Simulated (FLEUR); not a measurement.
**A series of single points on AlCo**

System: AlCo (Pm-3m, 2 atoms in the cell).
Method: Kohn-Sham DFT of a periodic cell, PBEsol, all-electron, spin-polarised (FLEUR MaX-R8.1 (later development tree)).

The 7 runs differ only in the geometry, by an even scaling of the cell at fixed fractional positions. The structure derives from a Materials Project entry.

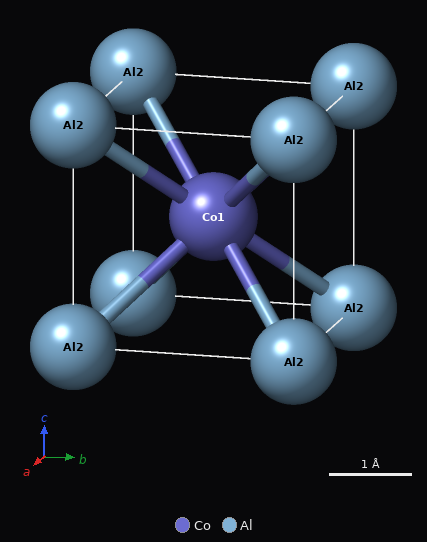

Figure 1. The structure of run 4 (ball-and-stick view of the cell of the calculation, seen slightly off an axis; atoms are numbered from 1 in the order of the input). An atom can appear more than once, as a periodic image.

### Input of run 4
```
<?xml version="1.0" encoding="UTF-8" standalone="no"?>
<fleurInput fleurInputVersion="0.39">
   <comment>
      AlCo                                                                                                
   </comment>
   <calculationSetup>
      <cutoffs Kmax="5.05" Gmax="15.7" GmaxXC="15.7" numbands="0"/>
      <scfLoop itmax="60" minDistance="0.00001" maxIterBroyd="15" imix="Anderson" alpha="0.05" precondParam="0.0" spinf="2.0" sdNocoIR="T"/>
      <coreElectrons ctail="T" frcor="F" kcrel="0" coretail_lmax="0"/>
      <xcFunctional name="PBEs" relativisticCorrections="F"/>
      <magnetism jspins="2"/>
      <soc l_soc="F" theta="0.0" phi="0.0" spav="F"/>
      <expertModes spex="0" secvar="F"/>
      <geometryOptimization l_f="T" forcealpha="1.0" forcemix="BFGS" epsdisp="0.0005" epsforce="0.0002"/>
      <ldaU l_linMix="F" mixParam="0.05" spinf="1.0"/>
   </calculationSetup>
   <cell>
      <bzIntegration valenceElectrons="28.0" mode="hist" fermiSmearingEnergy="0.00183747">
         <kPointListSelection listName="default-1"/>
         <!-- k-points included here -->
         <xi:include xmlns:xi="http://www.w3.org/2001/XInclude" href="kpts.xml"> </xi:include>
      </bzIntegration>
      <!-- symmetry operations included here -->
      <xi:include xmlns:xi="http://www.w3.org/2001/XInclude" href="sym.xml"> </xi:include>
      <bulkLattice scale="1.0">
         <bravaisMatrix>
            <row-1>    5.3278999017180997     0.0000000000000000     0.0000000000000000</row-1>
            <row-2>    0.0000000000000000     5.3278999017180997     0.0000000000000000</row-2>
            <row-3>    0.0000000000000000     0.0000000000000000     5.3278999017180997</row-3>
         </bravaisMatrix>
      </bulkLattice>
   </cell>
   <atomSpecies>
      <species name="Cobalt (Co2.001" element="Co" atomicNumber="27">
         <mtSphere radius="2.2" gridPoints="751" logIncrement="0.016"/>
         <atomicCutoffs lmax="9" lnonsphr="9"/>
         <electronConfig flipSpins="F">
            <coreConfig>(1s1/2) (2s1/2) (2p1/2) (2p3/2)</coreConfig>
            <valenceConfig>(3s1/2) (3p1/2) (3p3/2) (4s1/2) (3d3/2) (3d5/2)</valenceConfig>
            <stateOccupation state="(3d3/2)" spinUp="1.5005" spinDown="1.2995"/>
            <stateOccupation state="(3d5/2)" spinUp="3.0" spinDown="1.2"/>
         </electronConfig>
         <energyParameters s="4" p="4" d="3" f="4"/>
         <lo type="SCLO" l="0" n="3" eDeriv="0"/>
         <lo type="SCLO" l="1" n="3" eDeriv="0"/>
         <lo type="SCLO" l="1" n="3" eDeriv="1"/>
         <lo type="SCLO" l="2" n="3" eDeriv="2"/>
         <lo type="SCLO" l="3" n="4" eDeriv="2"/>
      </species>
      <species name="Aluminum (Al)" element="Al" atomicNumber="13">
         <mtSphere radius="1.94" gridPoints="661" logIncrement="0.017"/>
         <atomicCutoffs lmax="8" lnonsphr="8"/>
         <electronConfig flipSpins="F">
            <coreConfig>(1s1/2)</coreConfig>
            <valenceConfig>(2s1/2) (2p1/2) (2p3/2) (3s1/2) (3p1/2) (3p3/2)</valenceConfig>
            <stateOccupation state="(3p1/2)" spinUp="0.166667" spinDown="0.166667"/>
            <stateOccupation state="(3p3/2)" spinUp="0.333333" spinDown="0.333333"/>
         </electronConfig>
         <energyParameters s="3" p="3" d="3" f="4"/>
         <lo type="SCLO" l="0" n="2" eDeriv="0"/>
         <lo type="SCLO" l="1" n="2" eDeriv="0"/>
         <lo type="SCLO" l="2" n="3" eDeriv="2"/>
         <lo type="SCLO" l="3" n="4" eDeriv="2"/>
      </species>
   </atomSpecies>
   <atomGroups>
      <atomGroup species="Cobalt (Co2.001">
         <relPos label="                   1">1.000/2.000 1.000/2.000 1.000/2.000</relPos>
         <force calculate="T" relaxXYZ="TTT"/>
      </atomGroup>
      <atomGroup species="Aluminum (Al)">
         <relPos label="                   2">.0000000000 .0000000000 .0000000000</relPos>
         <force calculate="T" relaxXYZ="TTT"/>
      </atomGroup>
   </atomGroups>
   <output dos="F" band="F" slice="F">
      <checks vchk="F" cdinf="F"/>
      <bandDOS minEnergy="-.5*Htr" maxEnergy="0.5*Htr" sigma="0.015" storeEVData="T"/>
      <vacuumDOS vacdos="F" integ="F" star="F" nstars="0" locx1="0.0" locy1="0.0" locx2="0.0" locy2="0.0" nstm="0" tworkf="0.0"/>
      <unfoldingBand unfoldBand="F" supercellX="1" supercellY="1" supercellZ="1"/>
      <plotting iplot="0" polar="F">
         <plot TwoD="T" vec1="  1.0  0.0  0.0" vec2="  0.0  1.0  0.0" vec3="  0.0  0.0  1.0" zero="  0.0  0.0  0.0" file="plot"/>
      </plotting>
      <chargeDensitySlicing numkpt="0" minEigenval="0.0" maxEigenval="0.0" nnne="0" pallst="F"/>
      <specialOutput eonly="F"/>
      <moessbauerParams electricFieldGradient="T" isomerShift="T" coreHyperfine="T" valenceHyperfine="T"/>
      <magneticCircularDichroism mcd="F" energyLo="-10.0" energyUp="0.0"/>
   </output>
  <!-- We include the file relax.xml here to enable relaxations (see documentation) -->
  <xi:include xmlns:xi="http://www.w3.org/2001/XInclude" href="relax.xml"> <xi:fallback/> </xi:include>
</fleurInput>
```

Command:
```bash
inpgen -f crystal.txt -profile fastHighL; fleur_MPI
```

Lattice vectors (Å) and fractional positions of run 4:
```
   2.819403    0.000000    0.000000
   0.000000    2.819403    0.000000
   0.000000    0.000000    2.819403
Co  0.500000  0.500000  0.500000
Al  0.000000  0.000000  0.000000
```

Run 5 has the same physical settings and fractional positions; its lattice vectors (Å) are:
```
   2.838075    0.000000    0.000000
   0.000000    2.838075    0.000000
   0.000000    0.000000    2.838075
```

### Results, with one run withheld

```csv
run,volume per atom (Å³),"free energy per atom, from the lowest run given (meV)"
1,10.533,29.95
2,10.758,13.43
3,10.982,3.68
4,11.206,0.00
5,11.430,?
6,11.654,8.58
7,11.878,19.78
```

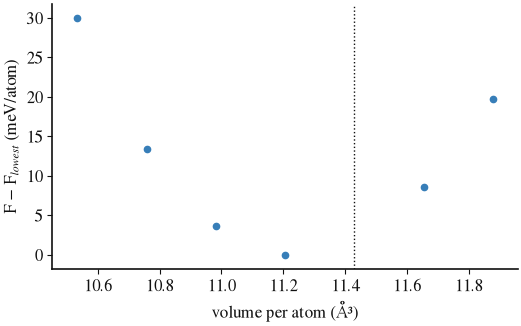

Figure 2. Free energy per atom of the runs given; the dotted line marks run 5.

Fit the runs given and predict run 5.

A cubic polynomial in V^(−2/3) (the Birch–Murnaghan form), fitted to the 6 runs given, misses them by at most 0.01 meV per atom. With x = V^(−2/3) − 0.20034 Å⁻², it reads F = 0.37641 + 812.01 x + 3.8438e+05 x² + 95498 x³ (meV per atom). At run 5 it gives 1.82 meV per atom, and the run itself gives 1.82. The fit has its minimum at 11.241 Å³ per atom, where V d²F/dV² gives 193 GPa: the bulk modulus at this level, since symmetry fixes the shape and the positions.

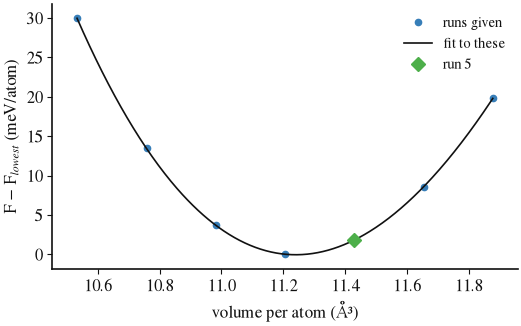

Figure 3. The fit and the withheld run.

### Output (run 5)
```
Welcome to FLEUR        (www.flapw.de)
      MaX-Release 8.1          (www.max-centre.eu)

 ========== k-point set info ==========
 Selected k-point list: default-1
 k-point list type: mesh
 9 x 9 x 9
 Number of k points: 35

 ------------Calculation Setup---------------------------
 Number of MPI-tasks      :            1
 Number of PE/node        :            1
 Number of OMP-threads    :            1
 Most efficient MPI parallelization for:
           1           5           7          35
 Additional eigenvalue parallelization possible
 Number of basis functions:          412
 Approximate size of matrices (H+S) per k-point:         0.003 GB
 --------------------------------------------------------

 Iteration:     1   Distance:      29.91569871 me/bohr^3

 Iteration:     2   Distance:      27.93457548 me/bohr^3

 Iteration:     3   Distance:      21.13393064 me/bohr^3

 Iteration:     4   Distance:       6.84095286 me/bohr^3

 Iteration:     5   Distance:       6.44347034 me/bohr^3

 Iteration:     6   Distance:       4.91842355 me/bohr^3

 Iteration:     7   Distance:       8.12093562 me/bohr^3

 Iteration:     8   Distance:       6.27729981 me/bohr^3

 Iteration:     9   Distance:       2.88031024 me/bohr^3

 Iteration:    10   Distance:       2.94888582 me/bohr^3

 Iteration:    11   Distance:       1.56794709 me/bohr^3

 Iteration:    12   Distance:       1.23118609 me/bohr^3

 Iteration:    13   Distance:       1.07603151 me/bohr^3

 Iteration:    14   Distance:       0.42353497 me/bohr^3

 Iteration:    15   Distance:       0.56702203 me/bohr^3

 Iteration:    16   Distance:       0.55653410 me/bohr^3

 Iteration:    17   Distance:       0.52615216 me/bohr^3

 Iteration:    18   Distance:       0.15807681 me/bohr^3

 Iteration:    19   Distance:       0.37830396 me/bohr^3

 Iteration:    20   Distance:       0.23581072 me/bohr^3

 Iteration:    21   Distance:       0.07058958 me/bohr^3

 Iteration:    22   Distance:       0.06919955 me/bohr^3

 Iteration:    23   Distance:       0.01193399 me/bohr^3

 Iteration:    24   Distance:       0.01549900 me/bohr^3

 Iteration:    25   Distance:       0.00069556 me/bohr^3

 Iteration:    26   Distance:       0.00024553 me/bohr^3

 Iteration:    27   Distance:       0.00021633 me/bohr^3

 Iteration:    28   Distance:       0.00001222 me/bohr^3

 Iteration:    29   Distance:       0.00001472 me/bohr^3

 Iteration:    30   Distance:       0.00001440 me/bohr^3

 Iteration:    31   Distance:       0.00001330 me/bohr^3

 Iteration:    32   Distance:       0.00000208 me/bohr^3

 ********************************************************************
 Run finished successfully
 Stop message:
   all done
 ********************************************************************
```

Wall-clock times with 2 atoms in the input: PBEsol equation of state (6 runs), 85 s to 2.1 min each; PBEsol single point, 2.8 min. They ran on one thread of Arm Neoverse V1. The times give a sense of scale, and aren't a controlled comparison. The hosts were shared with other jobs.
